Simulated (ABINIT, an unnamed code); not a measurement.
# K2Te (Fm-3m): Bethe-Salpeter spectra with ABINIT, part 2 of 3

Aim: the absorption spectrum of K2Te (Fm-3m) with electron-hole interaction, and what each part of the kernel does.

ABINIT 10.8.3 and the unnamed code; LDA and many-body steps on it, plane waves. Known limits of the many-body steps: not at the basis limit; exchange with frozen shells missing; no spin-orbit coupling; coarse k mesh; bindings not settled in the k mesh.

So far. Step 5 (Excitons): The lowest state lies at 2.878 eV, 0.670 eV under the direct gap. Step 6 (Triplet (no exchange term)): The lowest triplet lies at 2.802 eV; without spin-orbit coupling triplets are dark, so no spectrum is read.

The database entry behind the starting cell differs from later determinations by our own check (0.1 to 0.3 % short, probably kX units), so it need not match the best structure at ambient conditions.

## Step 7: Beyond Tamm-Dancoff

Level of this step: Bethe-Salpeter equation on LDA with a scissors shift, plane waves, norm-conserving pseudopotentials (ABINIT).

The input, run.abi:

```
acell 3*1.0 Angstrom
rprim 
  0.000000000000 4.076000000000 4.076000000000
  4.076000000000 0.000000000000 4.076000000000
  4.076000000000 4.076000000000 0.000000000000
ntypat 2
znucl 19 52
natom 3
typat 1 1 2
xred 
  0.250000000000 0.250000000000 0.250000000000
  0.750000000000 0.750000000000 0.750000000000
  0.000000000000 0.000000000000 0.000000000000
pp_dirpath "pseudos"
pseudos "K.upf, Te.upf"
ecut 34
ngkpt 2 2 2
nshiftk 1
shiftk 0 0 0
kptopt 1
chksymbreak 0
istwfk *1
occopt 1
irdwfk 1
optdriver 99
bs_calctype 1
mbpt_sciss 1.529 eV
bs_loband 15
nband 21
bs_exchange_term 1
bs_coulomb_term 11
bs_coupling 1
bs_algorithm 1
bs_freq_mesh 0 8 0.05 eV
zcut 0.15 eV
ecuteps 3.6
ecutwfn 17
inclvkb 2
irdscr 1
indata_prefix "in"
outdata_prefix "out"
tmpdata_prefix "tmp"
```

Started as:

```sh
> OMP_NUM_THREADS=1 mpirun -n 4 abinit run.abi > log
```

Numbers of over 12 decimals in the logs are rounded to 6 here.

Log:

```text
.Version 10.8.3 of ABINIT. v10.8.2 released Aug 2026.

 Symmetries : space group Fm -3 m (#225); Bravais cF (face-center cubic)
[... echo of the input left out ...]
== DATASET  1 ==================================================================
-   mpi_nproc: 4, omp_nthreads: 1 (-1 if OMP is not activated)

--- !DatasetInfo
iteration_state: {dtset: 1, }
dimensions: {natom: 3, nkpt: 3, mband: 21, nsppol: 1, nspinor: 1, nspden: 1, mpw: 3119, }
cutoff_energies: {ecut:  17.0, pawecutdg:  -1.0, }
electrons: {nelect:   3.40000000E+01, charge:   0.00000000E+00, occopt:   1.00000000E+00, tsmear:   1.00000000E-02, }

 Exciton: Calculation of dielectric properties by solving the Bethe-Salpeter equation
 in frequency domain and reciprocal space on a transitions basis set.
 Based on a program developed by L. Reining, V. Olevano, F. Sottile,
 S. Albrecht, and G. Onida. Incorporated in ABINIT by M. Giantomassi.

.Using double precision arithmetic ; gwpc =  8

[... cell and pseudopotentials left out ...]
--------------------------------------------------------------------------------

 ==== K-mesh for the wavefunctions ====
 Number of points in the irreducible wedge :     3
[... list of points left out ...]
 Together with 48 symmetry operations and time-reversal symmetry
 yields     8 points in the full Brillouin Zone.

 ==== Q-mesh for the screening function ====
 Number of points in the irreducible wedge :     3
[... list of points left out ...]
 Together with 48 symmetry operations and time-reversal symmetry
 yields     8 points in the full Brillouin Zone.

 vcoul_init : cutoff-mode = AUXILIARY_FUNCTION
 q-points for optical limit:   1
     1)      0.000010    0.000020    0.000030
 setmesh: FFT mesh size selected  =    30x   30x   30
[...]
q = (  1.415541  0.000000  0.000000) [r.l.u.]
 q = (  0.000000  1.415541  0.000000) [r.l.u.]
 q = (  0.000000  0.000000  1.415541) [r.l.u.]
 q = (  0.000000  1.225895  1.225895) [r.l.u.]
 q = (  1.225895  0.000000  1.225895) [r.l.u.]
 q = (  1.225895  1.225895  0.000000) [r.l.u.]
 Number of electrons calculated from density =   33.8849; Expected =   34.0000
 average of density, n =  0.037075
 r_s =    1.8604
 omega_plasma =   18.5735 [eV]

. Writing resonant excitonic Hamiltonian on file out_BSR; file size=   0.00 [Gb].
. Writing coupling excitonic Hamiltonian on file out_BSC; file size=   0.00 [Gb].
. Direct diagonalization of the full excitonic Hamiltonian, Matrix size= 192
. Using LAPACK sequential version to solve FHv = ev with H positive definite.
 First excitonic eigenvalue:    2.89 [eV].
 Last  excitonic eigenvalue:    8.57 [eV].

 GW  direct gap       3.55  0.00 [eV]
 EXC direct gap       2.89  0.00 [eV]
 EXC binding energy   0.66  0.00 [eV]

 Excitonic eigenvalues up to the GW energy gap [eV]
 97 (  2.89  0.00)
 98 (  2.89  0.00)
 99 (  2.89  0.00)

 Macroscopic dielectric function:
 omega [eV] <KS_RPA_nlf>  <GW_RPA_nlf>  <BSE>
   0.0000   5.3966   0.0000   3.8747   0.0000   4.2786   0.0000
   0.0500   5.3982   0.0097   3.8751   0.0022   4.2793   0.0041
   0.1000   5.4030   0.0194   3.8762   0.0044   4.2813   0.0083
[...]
0.4000   5.5010   0.0824   3.8985   0.0181   4.3231   0.0343
   0.4500   5.5298   0.0944   3.9049   0.0205   4.3352   0.0389

 Writing KS-RPA macroscopic dielectric function without local fields to file: out_RPA_NLF_MDF
 Writing GW-RPA macroscopic dielectric function without local fields to file: out_GW_NLF_MDF
 Writing EXC Macroscopic dielectric function to file: out_EXC_MDF

== END DATASET(S) ==============================================================
================================================================================

 -outvars: echo values of variables after computation  --------
           etotal      0.0000000000E+00
            nband          21
             nkpt           3
          spgroup         225
 [... the other variables as echoed above ...]

 Calculation completed.
```

Numbers from this step:

- direct gap of the transition levels: 3.549 eV
- transitions in the window: 96
- lowest state: 2.89 eV
- binding of the lowest state below the direct gap: 0.6585 eV
- Coulomb term of one mesh cell: 0.7712 eV

The binding is 0.85 times the screened Coulomb term of one mesh cell (0.77 eV), so it is not shown settled.

The lowest state lies at 2.890 eV, 0.659 eV under the direct gap.

The ε₂ has structure finer than the step of the table below, so its rows give means over 0.5 eV, whole bins alone (the curve runs from 0 to 7.95 eV). Peaks (eV: height): BSE 2.90: 17.3, 4.80: 8.70, 5.65: 6.47; no electron-hole interaction 3.55: 13.7, 5.30: 15, 6.40: 6.97; Kohn-Sham, no shift 2.00: 13.4, 3.80: 15.2, 4.85: 6.85.

Mean over the three Cartesian directions of q; broadening 0.15 eV; transition window only. Limits: finite bands, cutoff and mesh; exchange with frozen shells missing; no spin-orbit coupling; coarse k mesh; exciton not shown settled in the k mesh. ε₂ against photon energy; means over each step:

```tsv
photon energy (eV)	BSE	no electron-hole interaction	Kohn-Sham, no shift
0.5	0.0443	0.0231	0.110
1.0	0.105	0.0510	0.325
1.5	0.221	0.0918	1.36
2.0	0.560	0.166	8.47
2.5	3.22	0.349	2.08
3.0	10.1	1.24	2.93
3.5	1.67	8.40	5.34
4.0	2.32	2.28	10.1
4.5	4.61	2.91	4.04
5.0	6.71	4.71	4.18
5.5	4.51	10.5	1.13
6.0	2.20	4.19	0.512
6.5	0.902	4.37	0.677
7.0	0.469	1.16	0.171
7.5	0.605	0.541	0.0868
```

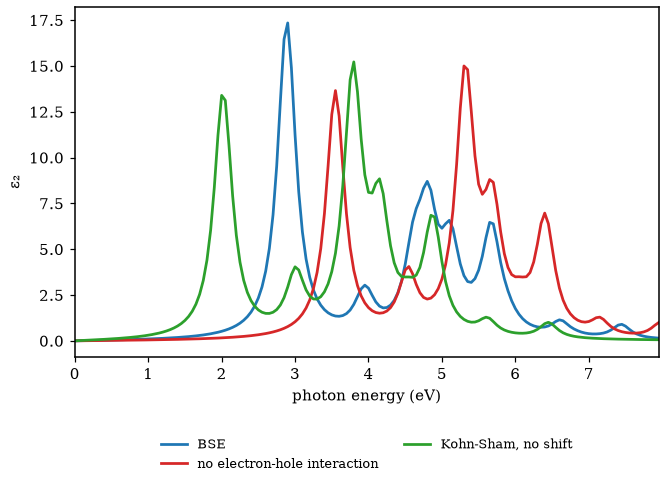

ε₂, plotted against photon energy.

## Step 8: RPA with local fields (no direct term)

Changes to run.abi since step 7:

```diff
@@ -28,8 +28,8 @@
 bs_loband 15
-nband 21
+nband 26
 bs_exchange_term 1
-bs_coulomb_term 11
-bs_coupling 1
-bs_algorithm 1
-bs_freq_mesh 0 8 0.05 eV
+bs_coulomb_term 0
+bs_coupling 0
+bs_algorithm 2
+bs_freq_mesh 0 10 0.1 eV
 zcut 0.15 eV
@@ -39,2 +39,4 @@
 irdscr 1
+bs_haydock_niter 300
+bs_haydock_tol -0.02 0
 indata_prefix "in"
```

Log:

```text
.Version 10.8.3 of ABINIT. v10.8.2 released Aug 2026.

 Symmetries : space group Fm -3 m (#225); Bravais cF (face-center cubic)
[... echo of the input left out ...]
== DATASET  1 ==================================================================
-   mpi_nproc: 4, omp_nthreads: 1 (-1 if OMP is not activated)

--- !DatasetInfo
iteration_state: {dtset: 1, }
dimensions: {natom: 3, nkpt: 3, mband: 26, nsppol: 1, nspinor: 1, nspden: 1, mpw: 3119, }
cutoff_energies: {ecut:  17.0, pawecutdg:  -1.0, }
[...]
0.1000   5.9114   0.0197   4.2927   0.0046   3.5122   0.0511
   0.2000   5.9308   0.0399   4.2973   0.0093   3.5331   0.1289
[...]
0.8000   6.3740   0.2071   4.3928   0.0399   3.2078   0.0479
   0.9000   6.5221   0.2532   4.4212   0.0459   3.2451  -0.0002

== END DATASET(S) ==============================================================
================================================================================

 -outvars: echo values of variables after computation  --------
           etotal      0.0000000000E+00
            nband          26
             nkpt           3
          spgroup         225
 [... the other variables as echoed above ...]

 Calculation completed.
```

Numbers from this step:

```yaml
direct_gap_of_the_transition_levels: 3.549 eV
transitions_in_the_window: 216
```

## Step 9: Dielectric constant by perturbation theory

This step: unnamed code; DFT, LDA, linear response to an electric field, plane waves, PAW.

ε∞ sets how strongly the crystal screens. Perturbation theory gives it with local fields and without a sum over empty bands.

The input, input.yaml:

```yaml
crystal:
  lattice:
    - [0.0, 4.076, 4.076]
    - [4.076, 0.0, 4.076]
    - [4.076, 4.076, 0.0]
  atoms:
    - { symbol: K, position: [0.25, 0.25, 0.25] }
    - { symbol: K, position: [0.75, 0.75, 0.75] }
    - { symbol: Te, position: [0.0, 0.0, 0.0] }
kpoints:
  mp_grid: { grid: [6, 6, 6] }
hamiltonian:
  xc: lda
scf:
  occupations: { method: fixed }
dielectric: {}
```

Started as:

```sh
> dft run input.yaml --threads 4 --pin off --max-ram 5529MiB --backend cpu --events-out ev --progress --plain --runs-dir out
```

Log:

```text
Engine: dft, aarch64-unknown-linux-gnu
Pseudopotentials: kind: paw
Pseudopotential: K, paw, valence charge 9, recommended cutoff 420 eV (normal), K.paw
Pseudopotential: Te, paw, valence charge 16, recommended cutoff 420 eV (normal), Te.paw
Functional definition: SPW92
  exchange = slater_x
  correlation = pw_c
Crystal: 3 atoms, lattice volume = 135.436 Å³
[...]
site 1:
         0.96050    0.00000   -0.00000
        -0.00000    0.96050    0.00000
         0.00000    0.00000    0.96050
    site 2:
        -1.92101   -0.00000    0.00000
         0.00000   -1.92101    0.00000
         0.00000   -0.00000   -1.92101
  Z* charge neutrality: 2.499e-3 e pre-enforcement
  solved inside a basis spanned on kpoints, on 6×6×6 k-points, its susceptibility summed on 10×10×10: ε∞ is read to err by 7.9e-3, Z* by 1.8e-2 e (field_mesh: kpoints solves on kpoints); Z* is corrected for what the basis lacks
[key lines of the parts left out:]
SCF converged after 8 iterations
Free energy (F): -9822.786669 eV
Fermi energy:    2.292887 eV
```

Wall time 36 s (4 threads); peak memory 0.7 GiB; 2.2 min of CPU time.

The field response gives a mean ε∞ of 3.59, which the model screening below takes as its input.

## Step 10: Model screening

This step: ABINIT 10.8.3; Bethe-Salpeter equation on LDA with a scissors shift, plane waves, norm-conserving pseudopotentials.

Changes to run.abi since step 8:

```diff
@@ -30,3 +30,3 @@
 bs_exchange_term 1
-bs_coulomb_term 0
+bs_coulomb_term 21
 bs_coupling 0
@@ -38,3 +38,4 @@
 inclvkb 2
-irdscr 1
+mdf_epsinf 3.59
+irdden 1
 bs_haydock_niter 300
```

Started as:

```sh
> OMP_NUM_THREADS=1 mpirun -n 4 abinit run.abi > log
```

Log:

```text
.Version 10.8.3 of ABINIT. v10.8.2 released Aug 2026.

 Symmetries : space group Fm -3 m (#225); Bravais cF (face-center cubic)
[... echo of the input left out ...]
== DATASET  1 ==================================================================
-   mpi_nproc: 4, omp_nthreads: 1 (-1 if OMP is not activated)

--- !DatasetInfo
iteration_state: {dtset: 1, }
dimensions: {natom: 3, nkpt: 3, mband: 26, nsppol: 1, nspinor: 1, nspden: 1, mpw: 3119, }
cutoff_energies: {ecut:  17.0, pawecutdg:  -1.0, }
[...]
0.1000   5.9114   0.0197   4.2927   0.0046   5.0298   0.0103
   0.2000   5.9308   0.0399   4.2973   0.0093   5.0400   0.0208
[...]
0.8000   6.3740   0.2071   4.3928   0.0399   5.2610   0.0965
   0.9000   6.5221   0.2532   4.4212   0.0459   5.3298   0.1135

== END DATASET(S) ==============================================================
================================================================================

 -outvars: echo values of variables after computation  --------
           etotal      0.0000000000E+00
            nband          26
             nkpt           3
          spgroup         225
 [... the other variables as echoed above ...]

 Calculation completed.
```

This step gave:

```
direct gap of the transition levels : 3.549 eV
transitions in the window           : 216
Coulomb term of one mesh cell       : 1.109 eV
```

## Step 11: Empty states on the mesh, 4×4×4 mesh, 32 bands

This step: DFT, LDA, plane waves, norm-conserving pseudopotentials.

The input, run.abi:

```
acell 3*1.0 Angstrom
rprim 
  0.000000000000 4.076000000000 4.076000000000
  4.076000000000 0.000000000000 4.076000000000
  4.076000000000 4.076000000000 0.000000000000
ntypat 2
znucl 19 52
natom 3
typat 1 1 2
xred 
  0.250000000000 0.250000000000 0.250000000000
  0.750000000000 0.750000000000 0.750000000000
  0.000000000000 0.000000000000 0.000000000000
pp_dirpath "pseudos"
pseudos "K.upf, Te.upf"
ecut 34
ngkpt 4 4 4
nshiftk 1
shiftk 0.11 0.21 0.31
kptopt 3
chksymbreak 0
iscf -2
irdden 1
istwfk *1
nband 32
nbdbuf 4
tolwfr 1e-09
nstep 60
prtvol 0
indata_prefix "in"
outdata_prefix "out"
tmpdata_prefix "tmp"
```

Log:

```text
.Version 10.8.3 of ABINIT. v10.8.2 released Aug 2026.

 Symmetries : space group Fm -3 m (#225); Bravais cF (face-center cubic)
[... echo of the input left out ...]
== DATASET  1 ==================================================================
-   mpi_nproc: 4, omp_nthreads: 1 (-1 if OMP is not activated)

--- !DatasetInfo
iteration_state: {dtset: 1, }
dimensions: {natom: 3, nkpt: 64, mband: 32, nsppol: 1, nspinor: 1, nspden: 1, mpw: 8675, }
cutoff_energies: {ecut:  34.0, pawecutdg:  -1.0, }
[...]
0.02887    0.10681    0.20838    0.20981    0.26199    0.26566    0.26643    0.27959
   0.28257    0.28441    0.35439    0.35557    0.35628    0.39593    0.39714    0.40213
 prteigrs : prtvol=0 or 1, do not print more k-points.

== END DATASET(S) ==============================================================
================================================================================

 -outvars: echo values of variables after computation  --------
            nband          32
             nkpt          64
          spgroup         225
 [... the other variables as echoed above ...]

 Calculation completed.
```

This step gave:

| Quantity | Value |
| --- | --- |
| gap | 2.065 eV |
| k of the valence top | -0.4725, 0.0525, 0.0775 |
| k of the conduction bottom | 0.0275, 0.0525, 0.0775 |
| least direct gap | 2.121 eV |
| k points computed | 64 |
| lowest point of the top converged band, above the valence top | 8.409 eV |

On this mesh the gap is 2.065 eV.

## Step 12: Denser, shifted k mesh (4×4×4)

This step: Bethe-Salpeter equation on LDA with a scissors shift, plane waves, norm-conserving pseudopotentials.

Changes to run.abi since step 11:

```diff
@@ -21,10 +21,23 @@
 chksymbreak 0
-iscf -2
+istwfk *1
+occopt 1
+irdwfk 1
+optdriver 99
+bs_calctype 1
+mbpt_sciss 1.529 eV
+bs_loband 15
+nband 26
+bs_exchange_term 1
+bs_coulomb_term 21
+bs_coupling 0
+bs_algorithm 2
+bs_freq_mesh 0 10 0.1 eV
+zcut 0.15 eV
+ecuteps 3
+ecutwfn 17
+inclvkb 2
+mdf_epsinf 3.59
 irdden 1
-istwfk *1
-nband 32
-nbdbuf 4
-tolwfr 1e-09
-nstep 60
-prtvol 0
+bs_haydock_niter 300
+bs_haydock_tol -0.02 0
 indata_prefix "in"
```

Log:

```text
.Version 10.8.3 of ABINIT. v10.8.2 released Aug 2026.

 Symmetries : space group Fm -3 m (#225); Bravais cF (face-center cubic)
[... echo of the input left out ...]
== DATASET  1 ==================================================================
-   mpi_nproc: 4, omp_nthreads: 1 (-1 if OMP is not activated)

--- !DatasetInfo
iteration_state: {dtset: 1, }
dimensions: {natom: 3, nkpt: 64, mband: 26, nsppol: 1, nspinor: 1, nspden: 1, mpw: 3075, }
cutoff_energies: {ecut:  17.0, pawecutdg:  -1.0, }
[...]
0.1000   3.7951   0.0055   3.0499   0.0019   3.3539   0.0032
   0.2000   3.8006   0.0112   3.0518   0.0038   3.3571   0.0064
[...]
0.8000   3.9181   0.0507   3.0905   0.0159   3.4237   0.0278
   0.9000   3.9543   0.0593   3.1018   0.0181   3.4434   0.0320

== END DATASET(S) ==============================================================
================================================================================

 -outvars: echo values of variables after computation  --------
           etotal      0.0000000000E+00
            nband          26
             nkpt          64
          spgroup         225
 [... the other variables as echoed above ...]

 Calculation completed.
```

Numbers from this step:

| Quantity | Value |
| --- | --- |
| direct gap of the transition levels | 3.649 eV |
| transitions in the window | 1728 |
| Coulomb term of one mesh cell | 0.5543 eV |

The ε₂ has structure finer than the step of the table below, so its rows give means over 0.5 eV, whole bins alone (the curve runs from 0 to 10 eV). Peaks (eV: height): BSE 3.10: 2.68, 3.90: 4.26, 5.30: 5.29, 7.40: 2.87; no electron-hole interaction 5.30: 4.99, 6.00: 6.34; Kohn-Sham, no shift 3.80: 5.06, 4.50: 6.25.

Mean over the three Cartesian directions of q; broadening 0.15 eV; transition window only. Limits: finite bands, cutoff and mesh; exchange with frozen shells missing; no spin-orbit coupling; exciton not shown settled in the k mesh. Table of ε₂ by photon energy; means over each step:

```tsv
photon energy (eV)	BSE	no electron-hole interaction	Kohn-Sham, no shift
0.5	0.0167	0.00968	0.0295
1.0	0.0368	0.0206	0.0706
1.5	0.0665	0.0342	0.167
2.0	0.123	0.0538	0.771
2.5	0.310	0.0875	1.04
3.0	1.67	0.172	2.83
3.5	2.45	0.739	3.97
4.0	3.78	1.01	4.51
4.5	3.22	2.73	5.56
5.0	3.97	3.91	5.15
5.5	4.70	4.52	3.84
6.0	3.33	5.55	2.26
6.5	2.60	5.16	2.45
7.0	2.23	3.96	2.20
7.5	2.81	2.29	1.84
8.0	2.68	2.46	1.24
8.5	2.63	2.21	0.274
9.0	1.36	1.85	0.113
9.5	0.313	1.33	0.0682
```

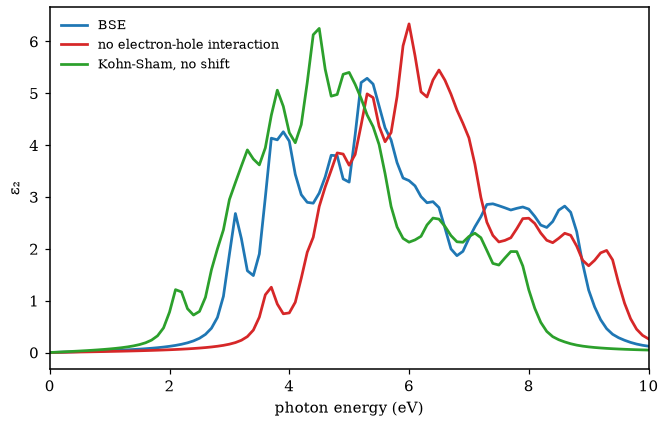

ε₂ against photon energy.

## Step 13: Empty states on the mesh, 4×4×4 mesh, 32 bands

This step: DFT, LDA, plane waves, norm-conserving pseudopotentials.

Changes to run.abi since step 12:

```diff
@@ -21,23 +21,10 @@
 chksymbreak 0
+iscf -2
+irdden 1
 istwfk *1
-occopt 1
-irdwfk 1
-optdriver 99
-bs_calctype 1
-mbpt_sciss 1.529 eV
-bs_loband 15
-nband 26
-bs_exchange_term 1
-bs_coulomb_term 21
-bs_coupling 0
-bs_algorithm 2
-bs_freq_mesh 0 10 0.1 eV
-zcut 0.15 eV
-ecuteps 3
-ecutwfn 17
-inclvkb 2
-mdf_epsinf 3.59
-irdden 1
-bs_haydock_niter 300
-bs_haydock_tol -0.02 0
+nband 32
+nbdbuf 4
+tolwfr 1e-09
+nstep 60
+prtvol 0
 indata_prefix "in"
```

Log:

```text
.Version 10.8.3 of ABINIT. v10.8.2 released Aug 2026.

 Symmetries : space group Fm -3 m (#225); Bravais cF (face-center cubic)
[... echo of the input left out ...]
== DATASET  1 ==================================================================
-   mpi_nproc: 4, omp_nthreads: 1 (-1 if OMP is not activated)

--- !DatasetInfo
iteration_state: {dtset: 1, }
dimensions: {natom: 3, nkpt: 64, mband: 32, nsppol: 1, nspinor: 1, nspden: 1, mpw: 8675, }
cutoff_energies: {ecut:  34.0, pawecutdg:  -1.0, }
[...]
0.02887    0.10681    0.20838    0.20981    0.26199    0.26566    0.26643    0.27959
   0.28257    0.28441    0.35439    0.35557    0.35628    0.39593    0.39714    0.40213
 prteigrs : prtvol=0 or 1, do not print more k-points.

== END DATASET(S) ==============================================================
================================================================================

 -outvars: echo values of variables after computation  --------
            nband          32
             nkpt          64
          spgroup         225
 [... the other variables as echoed above ...]

 Calculation completed.
```

This step gave:

```yaml
gap: 2.065 eV
k_of_the_valence_top: -0.4725, 0.0525, 0.0775
k_of_the_conduction_bottom: 0.0275, 0.0525, 0.0775
least_direct_gap: 2.121 eV
k_points_computed: 64
lowest_point_of_the_top_converged_band_above_the_valence_top: 8.409 eV
```

On this mesh the gap is 2.065 eV.

(Continued in part 3 of 3.)

[Paths, hosts, dates, memory and timing lines, banners, echoed tables and standing remarks are left out of the program output.]

[Logs are printed without paths, hosts, clocks, repeated set-up lines and the standing remarks that a program may print on its own settings, such as how far it seeks lower states.]

[Runs of the session that timed out or met a known fault of the program may be left out.]

[Hosts, paths, dates, database ids (printed as entryN), source tags and the programs' standing remarks are cut or masked in the printed files.]

[G0W0 gaps are taken among the corrected bands and points alone; a level outside them can change the order at an edge.]

[Where the unnamed code stands beside ABINIT at settings called matched, ABINIT's density can come from a denser mesh and the files from another edition; pairs whose starting gaps differed by over 0.03 eV were left out, so agreement reads better than it is.]
